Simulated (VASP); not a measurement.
# Density of states of TiB

TiB in the orthorhombic space group Pnma; a = 6.112 Å, b = 3.041 Å and c = 4.552 Å. A SCAN calculation by VASP (6 × 11 × 7 k-points). The cell was relaxed with SCAN. Zero is the Fermi level.

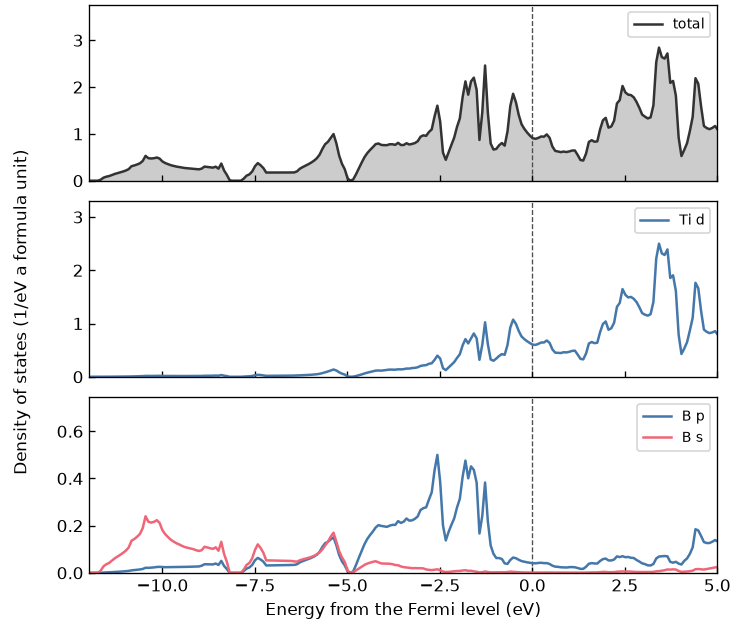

At the Fermi level there are 0.91 states per eV and formula unit; within 0.3 eV of it the states are mostly Ti d (about 65 %). From about −7.8 eV up to zero the filled states follow one another without a break and hold 6 electrons a formula unit. The next group, from −11.7 to −8.3 eV, holds 1 electron: mainly B s (about 40 %). The run's other 8 electrons a formula unit lie deeper. The curves by orbital and the shares of the total count only what lies inside spheres round the atoms; the rest lies between them.

The run (VASP, SCF and DOS, SCAN, TiB, 8 atoms, k-mesh 6×11×7, cutoff 420 eV) took 2.7 min on 4 MPI ranks of Intel Xeon 6975P-C (Granite Rapids), shared host.
